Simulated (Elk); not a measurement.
# RbBr: which peaks come from the k-mesh?

RbBr (space group Fm3̄m, No. 225); a = 6.854 Å. Two runs with PBE in Elk differ in the mesh of k-points alone. The plot shows ε₂, with Lorentzian lines of 0.30 eV full width.

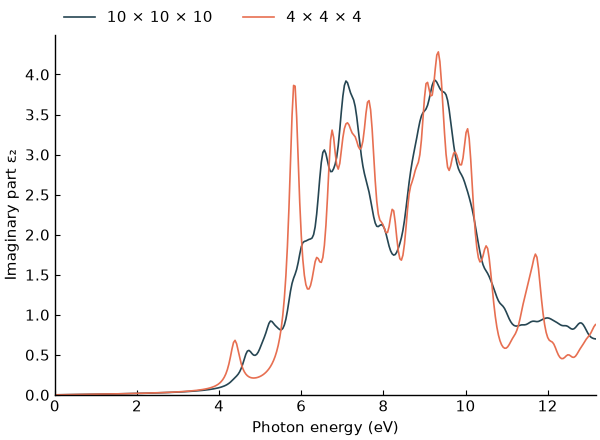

The two curves differ by up to 56 % of the tallest peak. The coarse mesh has peaks at 4.4, 5.8 and 11.7 eV where the fine one gives less than two thirds of the height. With few points each transition shows as a line of its own, so such peaks belong largely to the sampling, not to the crystal. The dielectric constant ε∞ is less sensitive: 2.78 on the coarse mesh and 2.77 on the fine one.

Values given without a source come from calculations.

Wall times in the study that this comes from, which may hold more runs than are used here (Elk, PBE, LAPW, RbBr, 2 atoms), all on 4 threads of Arm Neoverse N1, shared host:

| run | k-mesh | wall time |
| --- | --- | --- |
| SCF | 4×4×4 | 7.1 s |
| independent-particle spectrum | 4×4×4 | 0.46 s |
| SCF | 10×10×10 | 12 s |
| independent-particle spectrum | 10×10×10 | 2.3 s |

Each time is that of one step. Some steps read the files of earlier runs, which need not all be listed here.
